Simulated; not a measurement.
# Magnons of MoPO₅

MoPO₅ (space group P4/n, No. 85), with a = 6.206 Å and c = 4.214 Å. Magnons computed with PBE with a Hubbard term (U − J = 2.0 eV on Mo, a chosen value on which the result depends), from exchange couplings between the atomic moments.

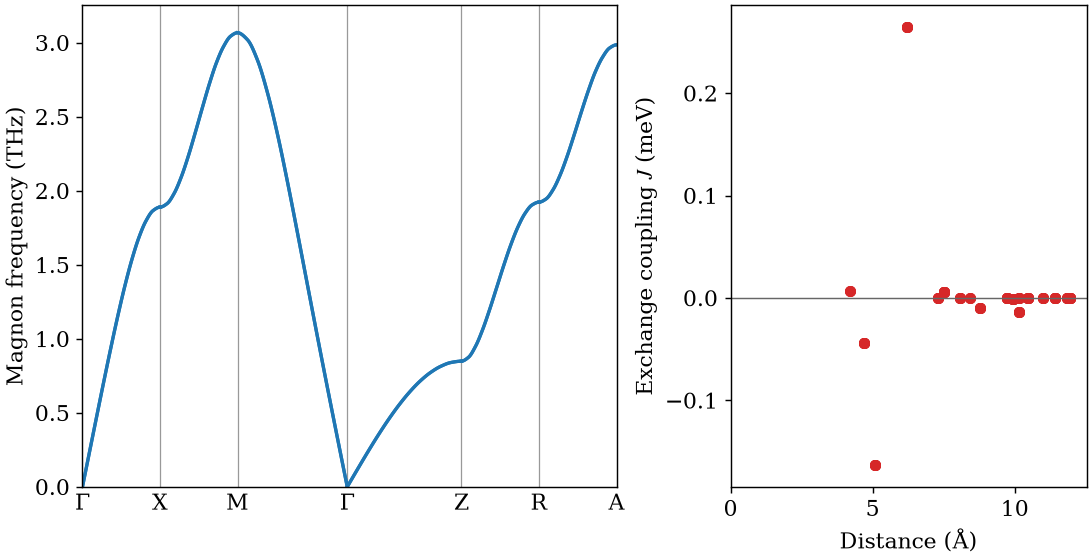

The order computed is antiferromagnetic, with moments of 0.39 μB on Mo. Of the magnetic orders that were compared for this material it has the lowest energy; the real crystal may still order differently. Two branches, one for each magnetic atom of the cell and coinciding, reach up to 3.07 THz, at M. From Γ towards X the energy starts out roughly in proportion to the wavevector, as it should in an antiferromagnet. The right-hand panel shows the strongest couplings. The largest, 0.3 meV between Mo atoms 6.21 Å apart, favours parallel moments. Energies are minus the sum of J e·e′ over all pairs, each counted twice, with unit vectors e. The energy of a magnon is set by couplings divided by the moment that turns. Here that is 1.0 μB an atom, more than the 0.4 μB inside the region counted as the atom: part of the spin density lies outside it. The calculation knows no magnetic anisotropy, which would open a small gap at Γ.

The run (SCF, exchange couplings and bands, from a saved state, PBE+U, spin-polarised, MoPO5, 14 atoms, k-mesh 6×6×6, cutoff 420 eV) took 18 min on 4 threads of Arm Neoverse V1, shared host. The earlier runs whose files it reads are not counted.
